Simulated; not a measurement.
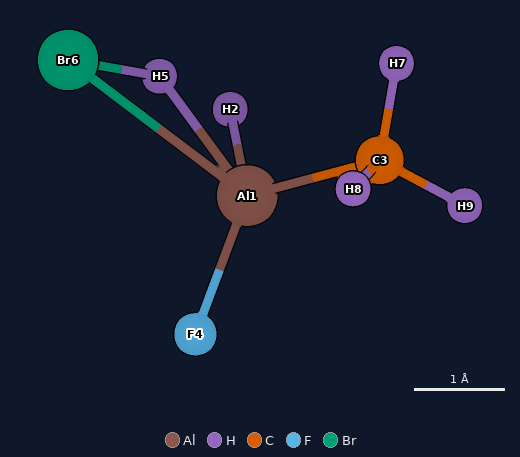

**Figure 1.** The starting structure (ball-and-stick view, seen at a tilt; atoms are numbered from 1 in the order of the input). Sticks mark near contacts.

## Geometry relaxation, with input and output: CH₅AlBrF (part 1 of 2)

CH₅AlBrF, computed with RKS PBE0-D4/def2-TZVP.

The geometry is a transition state displaced along its imaginary mode. The reaction was set up to form Al1–Br6 and H2–H5 and to break Al1–H2 and H5–Br6 (atoms counted from 1 in the order of the input); sticks are drawn by distance alone. Figures and captions count atoms from 1; the log counts them from 0 in places.

### The input
```yaml
crystal:
  periodic: [false, false, false]
  atoms:
    - {symbol: Al, position_ang: [-0.565770, 0.277755, -0.287544]}
    - {symbol: H, position_ang: [0.128256, 0.921610, -1.706110]}
    - {symbol: C, position_ang: [0.298717, -1.237689, 0.554866]}
    - {symbol: F, position_ang: [-2.209505, 0.493897, -0.230355]}
    - {symbol: H, position_ang: [0.389284, 1.668197, -1.046610]}
    - {symbol: Br, position_ang: [0.526420, 2.459038, 0.452576]}
    - {symbol: H, position_ang: [1.384508, -1.164045, 0.453760]}
    - {symbol: H, position_ang: [0.063375, -1.197119, 1.624455]}
    - {symbol: H, position_ang: [-0.015385, -2.221643, 0.184962]}
basis:
  gaussian: {orbitals: def2-TZVP}
hamiltonian: {xc: pbe0, dispersion: d4}
relax: {f_tol: 0.005, max_steps: 200}
```

Command:
```bash
dft run in.yaml --threads 4 --pin off --events-out ev --progress --plain --max-ram 9574MiB
```

### Log
```
Functional definition: PBE0
  name "PBE0"
  cite "Adamo & Barone, J. Chem. Phys. 110, 6158 (1999) doi:10.1063/1.478522"
  cite "Perdew, Burke & Ernzerhof, Phys. Rev. Lett. 77, 3865 (1996) doi:10.1103/PhysRevLett.77.3865"
  parent pbe
  parameter a = 0.25
  parameter kappa = 0.804
  parameter beta = 0.06672455060314922
  exchange = (1 - a)*pbe_x(kappa = kappa, mu = beta*pi^2/3) + a*exact_x
  correlation = pbe_c(beta = beta)
1248 factors; their error is unknown
mean field evaluation 1: about -80459.8607 eV, gradient 6.2e1 eV
mean field evaluation 2: about -80453.5798 eV, gradient 8.2e1 eV
mean field evaluation 4: about -80467.2416 eV, gradient 4.5e0 eV
mean field evaluation 8: about -80467.2792 eV, gradient 3.5e-2 eV
mean field evaluation 16: about -80467.7310 eV, gradient 1.1e-4 eV
mean field -80467.73102689 eV, -2957.1345722511 hartree, gradient 1.9e-5 eV, S^2 0.000000; 0 other end points of the search recorded, 0 dependent functions left out
the calculation of the forces begins
reference -80467.73105824 eV, -2957.1345734032 hartree; 34, 34 occupied and 143, 143 virtual orbitals, 1248 factors
relax step   1: F+E_penalty+E_count = -80467.87537540 eV  Δ(F+E_penalty+E_count) = +0.000e0 eV  max|allowed force component| = 8.871e-1 eV/Å  Δτ_max = 0.0000 Å  (28 SCF iters, accepted)
these checks for a lower state are left out or cut short: starts, cluster_reference, orbital_swaps, neighbouring_geometries, increment
1248 factors; their error is unknown
mean field -80467.90981926 eV, -2957.1411427496 hartree, gradient 2.0e-5 eV, S^2 0.000000; 0 other end points of the search recorded, 0 dependent functions left out
[... from here on the field's lines of each further geometry are left out, up to the last ...]
relax step   2: F+E_penalty+E_count = -80468.05426925 eV  Δ(F+E_penalty+E_count) = -1.789e-1 eV  max|allowed force component| = 1.163e0 eV/Å  Δτ_max = 0.1133 Å  (30 SCF iters, accepted)
relax step   3: F+E_penalty+E_count = -80468.46019329 eV  Δ(F+E_penalty+E_count) = -4.059e-1 eV  max|allowed force component| = 1.814e0 eV/Å  Δτ_max = 0.1957 Å  (35 SCF iters, accepted)
relax step   4: F+E_penalty+E_count = -80468.84879364 eV  Δ(F+E_penalty+E_count) = -3.886e-1 eV  max|allowed force component| = 1.691e0 eV/Å  Δτ_max = 0.1950 Å  (30 SCF iters, accepted)
relax step   5: F+E_penalty+E_count = -80469.02748876 eV  Δ(F+E_penalty+E_count) = -1.787e-1 eV  max|allowed force component| = 9.444e-1 eV/Å  Δτ_max = 0.2000 Å  (29 SCF iters, accepted)
relax step   6: F+E_penalty+E_count = -80469.09666384 eV  Δ(F+E_penalty+E_count) = -6.918e-2 eV  max|allowed force component| = 4.821e-1 eV/Å  Δτ_max = 0.1991 Å  (29 SCF iters, accepted)
relax step   7: F+E_penalty+E_count = -80469.10849354 eV  Δ(F+E_penalty+E_count) = -1.183e-2 eV  max|allowed force component| = 2.424e-1 eV/Å  Δτ_max = 0.1326 Å  (30 SCF iters, accepted)
relax step   8: F+E_penalty+E_count = -80469.12236806 eV  Δ(F+E_penalty+E_count) = -1.387e-2 eV  max|allowed force component| = 3.373e-1 eV/Å  Δτ_max = 0.1214 Å  (31 SCF iters, accepted)
relax step   9: F+E_penalty+E_count = -80469.11679852 eV  Δ(F+E_penalty+E_count) = +5.570e-3 eV  max|allowed force component| = 5.383e-1 eV/Å  Δτ_max = 0.0613 Å  (31 SCF iters, rejected (line search))
relax step  10: F+E_penalty+E_count = -80469.12856623 eV  Δ(F+E_penalty+E_count) = -6.198e-3 eV  max|allowed force component| = 1.148e-1 eV/Å  Δτ_max = 0.0293 Å  (31 SCF iters, accepted)
relax step  11: F+E_penalty+E_count = -80469.12915275 eV  Δ(F+E_penalty+E_count) = -5.865e-4 eV  max|allowed force component| = 2.852e-2 eV/Å  Δτ_max = 0.0439 Å  (31 SCF iters, accepted)
relax step  12: F+E_penalty+E_count = -80469.12959611 eV  Δ(F+E_penalty+E_count) = -4.434e-4 eV  max|allowed force component| = 2.574e-2 eV/Å  Δτ_max = 0.0224 Å  (32 SCF iters, accepted)
relax step  13: F+E_penalty+E_count = -80469.12973309 eV  Δ(F+E_penalty+E_count) = -1.370e-4 eV  max|allowed force component| = 1.484e-2 eV/Å  Δτ_max = 0.0114 Å  (32 SCF iters, accepted)
relax step  14: F+E_penalty+E_count = -80469.12986073 eV  Δ(F+E_penalty+E_count) = -1.276e-4 eV  max|allowed force component| = 1.069e-2 eV/Å  Δτ_max = 0.0210 Å  (31 SCF iters, accepted)
relax step  15: F+E_penalty+E_count = -80469.12989984 eV  Δ(F+E_penalty+E_count) = -3.911e-5 eV  max|allowed force component| = 1.746e-2 eV/Å  Δτ_max = 0.0166 Å  (32 SCF iters, accepted)
relax step  16: F+E_penalty+E_count = -80469.12992920 eV  Δ(F+E_penalty+E_count) = -2.936e-5 eV  max|allowed force component| = 1.982e-2 eV/Å  Δτ_max = 0.0079 Å  (33 SCF iters, accepted)
relax step  17: F+E_penalty+E_count = -80469.12996317 eV  Δ(F+E_penalty+E_count) = -3.397e-5 eV  max|allowed force component| = 1.143e-2 eV/Å  Δτ_max = 0.0071 Å  (33 SCF iters, accepted)
relax step  18: F+E_penalty+E_count = -80469.12999690 eV  Δ(F+E_penalty+E_count) = -3.373e-5 eV  max|allowed force component| = 1.662e-2 eV/Å  Δτ_max = 0.0169 Å  (32 SCF iters, accepted)
relax step  19: F+E_penalty+E_count = -80469.13001692 eV  Δ(F+E_penalty+E_count) = -2.002e-5 eV  max|allowed force component| = 2.083e-2 eV/Å  Δτ_max = 0.0151 Å  (32 SCF iters, accepted)
relax step  20: F+E_penalty+E_count = -80469.13003338 eV  Δ(F+E_penalty+E_count) = -1.645e-5 eV  max|allowed force component| = 1.834e-2 eV/Å  Δτ_max = 0.0084 Å  (33 SCF iters, accepted)
relax step  21: F+E_penalty+E_count = -80469.13005576 eV  Δ(F+E_penalty+E_count) = -2.238e-5 eV  max|allowed force component| = 1.349e-2 eV/Å  Δτ_max = 0.0097 Å  (32 SCF iters, accepted)
relax step  22: F+E_penalty+E_count = -80469.13007119 eV  Δ(F+E_penalty+E_count) = -1.543e-5 eV  max|allowed force component| = 9.806e-3 eV/Å  Δτ_max = 0.0106 Å  (32 SCF iters, accepted)
relax step  23: F+E_penalty+E_count = -80469.13008039 eV  Δ(F+E_penalty+E_count) = -9.203e-6 eV  max|allowed force component| = 1.950e-2 eV/Å  Δτ_max = 0.0143 Å  (32 SCF iters, accepted)
relax step  24: F+E_penalty+E_count = -80469.13008765 eV  Δ(F+E_penalty+E_count) = -7.263e-6 eV  max|allowed force component| = 8.537e-3 eV/Å  Δτ_max = 0.0017 Å  (33 SCF iters, accepted)
relax step  25: F+E_penalty+E_count = -80469.13009264 eV  Δ(F+E_penalty+E_count) = -4.991e-6 eV  max|allowed force component| = 2.255e-3 eV/Å  Δτ_max = 0.0039 Å  (32 SCF iters, accepted)
relax step  26: F+E_penalty+E_count = -80469.13009821 eV  Δ(F+E_penalty+E_count) = -5.564e-6 eV  max|allowed force component| = 3.063e-3 eV/Å  Δτ_max = 0.0091 Å  (32 SCF iters, accepted)
relax step  27: F+E_penalty+E_count = -80469.13009544 eV  Δ(F+E_penalty+E_count) = +2.763e-6 eV  max|allowed force component| = 1.772e-2 eV/Å  Δτ_max = 0.0153 Å  (32 SCF iters, rejected (line search))
relax step  28: F+E_penalty+E_count = -80469.13010096 eV  Δ(F+E_penalty+E_count) = -2.755e-6 eV  max|allowed force component| = 4.088e-3 eV/Å  Δτ_max = 0.0074 Å  (32 SCF iters, accepted)
relax step  29: F+E_penalty+E_count = -80469.13010008 eV  Δ(F+E_penalty+E_count) = +8.852e-7 eV  max|allowed force component| = 6.671e-3 eV/Å  Δτ_max = 0.0077 Å  (32 SCF iters, rejected (line search))
the calculation of the forces begins
reference -80468.98598789 eV, -2957.1806912171 hartree; 34, 34 occupied and 143, 143 virtual orbitals, 1248 factors
relax step  30: F+E_penalty+E_count = -80469.13010198 eV  Δ(F+E_penalty+E_count) = -1.021e-6 eV  max|allowed force component| = 1.245e-3 eV/Å  Δτ_max = 0.0038 Å  (32 SCF iters, accepted)
1248 factors; their error is unknown
mean field evaluation 224: about -80468.5365 eV, gradient 1.5e-4 eV
```

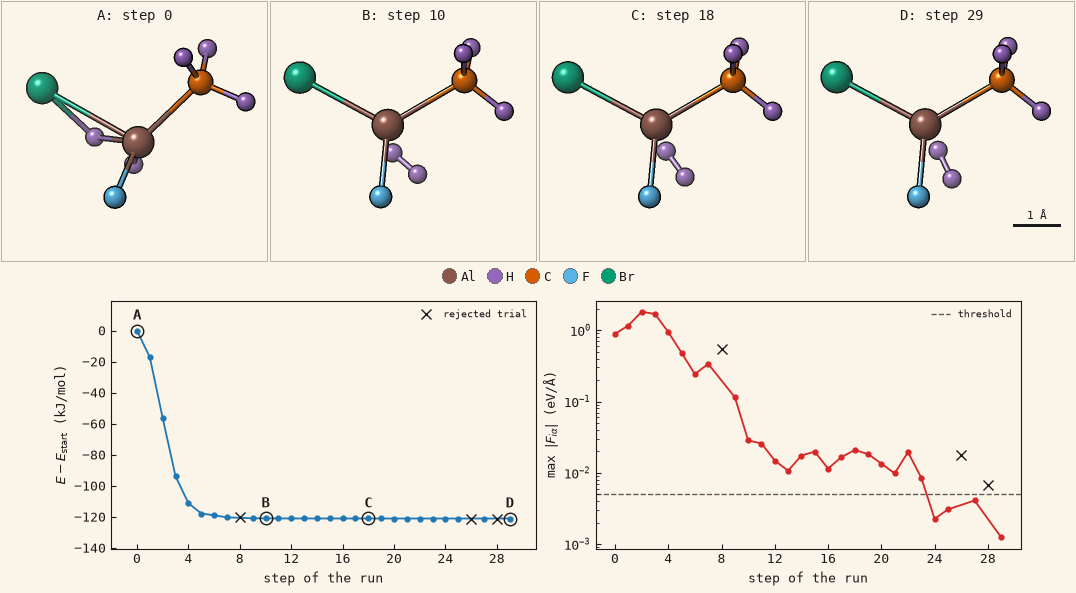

**Figure 2.** Frames of the relaxation (ball-and-stick view, seen at a tilt) above the curves, on which the letters mark them (the first geometry is step 0 here and step 1 in the log).

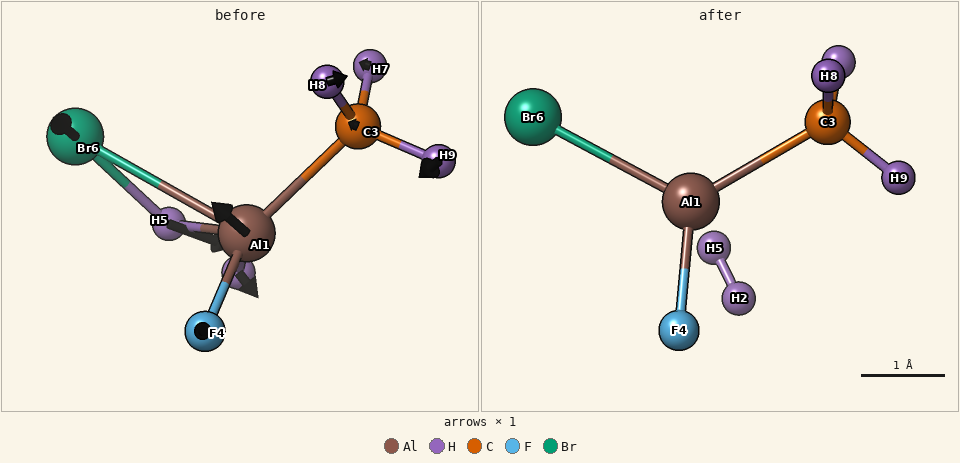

**Figure 3.** Before (left) and after (right) the relaxation, at one scale (ball-and-stick view, seen at a tilt). The black arrows give the displacements, at true length. The atom that moves furthest after the best rigid fit is H5 (0.92 Å). By element the largest moves are H 0.92 Å, Br 0.68 Å, Al 0.65 Å, F 0.24 Å, C 0.14 Å. Among the contacts that change: H5–Br6 1.701 → 3.169 Å, Al1–H2 1.705 → 2.349 Å, Al1–H5 1.850 → 2.350 Å, Al1–Br6 2.549 → 2.256 Å. New bonds form: H2–H5 (1.03 → 0.75 Å). Bonds break: Al1–H2 (1.71 → 2.35 Å), H5–Br6 (1.70 → 3.17 Å). Among the angles that change: C3–Al1–Br6 110.6° → 122.0°, F4–Al1–Br6 107.6° → 116.1°, Al1–C3–H9 115.3° → 111.5°. After 29 geometry steps the energy has fallen by 121.1 kJ/mol. Largest force component: 0.89 eV/Å at the start, 0.0012 eV/Å at the end. The line search rejected the trial steps at points 8, 26, 28 (counted from 0) and went back. (Atoms are counted from 1 in the order of the input.)

```
mean field -80468.98595683 eV, -2957.1806900758 hartree, gradient 1.4e-5 eV, S^2 0.000000; 1 other end points of the search recorded, 0 dependent functions left out
the calculation of the forces begins
reference -80468.98598789 eV, -2957.1806912171 hartree; 34, 34 occupied and 143, 143 virtual orbitals, 1248 factors
Total energy: -80469.13013304 eV, -2957.1859884537 hartree
Atom 0 at    -0.541678     0.573457     0.303049 Å, force    -0.000512     0.000267     0.000922 eV/Å
Atom 1 at    -0.080705     0.713967    -1.995831 Å, force     0.000931     0.000609     0.000243 eV/Å
Atom 2 at     0.327970    -1.119944     0.612736 Å, force     0.000444     0.000115    -0.000222 eV/Å
Atom 3 at    -2.064088     0.649258    -0.326947 Å, force     0.000483     0.000127    -0.000469 eV/Å
Atom 4 at     0.534680     1.058365    -1.729237 Å, force    -0.001245    -0.000718    -0.000158 eV/Å
Atom 5 at     0.311720     2.513340     1.076777 Å, force    -0.000012     0.000015    -0.000227 eV/Å
Atom 6 at     1.410194    -1.036906     0.486057 Å, force     0.000020    -0.000148    -0.000051 eV/Å
Atom 7 at     0.147881    -1.459497     1.637072 Å, force    -0.000066    -0.000049    -0.000040 eV/Å
Atom 8 at    -0.046074    -1.892039    -0.063676 Å, force    -0.000044    -0.000218     0.000003 eV/Å
Dipole moment:     0.282809    -0.348610    -0.158246 e Å
```

### Trajectory as extended XYZ (Å, eV, eV/Å), 24 of the 30 frames kept, from step=1 to step=30
```
9
Properties=species:S:1:pos:R:3:forces:R:3 step=1 energy=-80467.87538
Al   -0.5658    0.2778   -0.2875   -0.2399   0.1891   0.8231
H     0.1283    0.9216   -1.7061    0.0909   0.2434  -0.0740
C     0.2987   -1.2377    0.5549    0.0528  -0.0532  -0.1318
F    -2.2095    0.4939   -0.2304    0.3396  -0.0047  -0.2318
H     0.3893    1.6682   -1.0466   -0.1331  -0.5804  -0.8871
Br    0.5264    2.4590    0.4526   -0.1046   0.0090   0.5524
H     1.3845   -1.1640    0.4538    0.0002  -0.0297   0.0125
H     0.0634   -1.1971    1.6245    0.0011   0.0142  -0.0501
H    -0.0154   -2.2216    0.1850   -0.0069   0.2123  -0.0132
9
Properties=species:S:1:pos:R:3:forces:R:3 step=2 energy=-80468.05427
Al   -0.5619    0.3314   -0.1878   -0.3686   0.2711   0.5973
H     0.1016    0.8989   -1.6900    0.3340   0.6201   0.0380
C     0.3107   -1.2182    0.5700    0.0086  -0.0418  -0.1067
F    -2.2171    0.4731   -0.3175    0.5582   0.0226  -0.0438
H     0.3835    1.6324   -1.0949   -0.3545  -1.0715  -1.1632
Br    0.5340    2.4448    0.4810   -0.1557   0.0893   0.6791
H     1.3959   -1.1730    0.4431   -0.0470   0.0113   0.0115
H     0.1008   -1.2243    1.6459    0.0191  -0.0279  -0.0546
H    -0.0476   -2.1650    0.1503    0.0058   0.1267   0.0424
9
Properties=species:S:1:pos:R:3:forces:R:3 step=4 energy=-80468.84879
Al   -0.5411    0.4798    0.0897   -1.1151   0.3111  -0.0495
H     0.0787    0.8364   -1.7949    0.0068  -0.0983  -0.2883
C     0.3290   -1.1758    0.6031   -0.1968  -0.1804  -0.1585
F    -2.1787    0.4776   -0.4409    1.6911   0.1260   0.5406
H     0.3452    1.4330   -1.3890    0.0008  -0.1517  -0.3287
Br    0.4936    2.4702    0.7435   -0.4045  -0.3123   0.2159
H     1.4120   -1.1710    0.4347   -0.1496   0.0956   0.0258
H     0.1630   -1.3082    1.6841    0.0427  -0.0757  -0.2347
H    -0.1018   -2.0420    0.0697    0.1245   0.2858   0.2773
9
Properties=species:S:1:pos:R:3:forces:R:3 step=5 energy=-80469.02749
Al   -0.5070    0.5468    0.2078   -0.9356  -0.8381  -0.6037
H    -0.0136    0.7985   -1.9082    0.1047   0.1042  -0.0224
C     0.3268   -1.1611    0.6301   -0.1993   0.1729  -0.0389
F    -2.0504    0.4890   -0.4920    0.9444   0.2502   0.5711
H     0.3493    1.3854   -1.5832   -0.0308  -0.1991  -0.1851
Br    0.4412    2.4323    0.9288    0.0163   0.4581   0.2560
H     1.4032   -1.1536    0.4450   -0.0015   0.0090   0.0015
H     0.1809   -1.3517    1.7000    0.0410  -0.0599  -0.0557
H    -0.1305   -1.9856    0.0717    0.0608   0.1027   0.0771
```

The PBE0-D4/def2-TZVP run behind this (9 atoms in its input) took 89 s of wall time on 4 threads of Arm Neoverse V2. The host was shared, and the program was a development build.
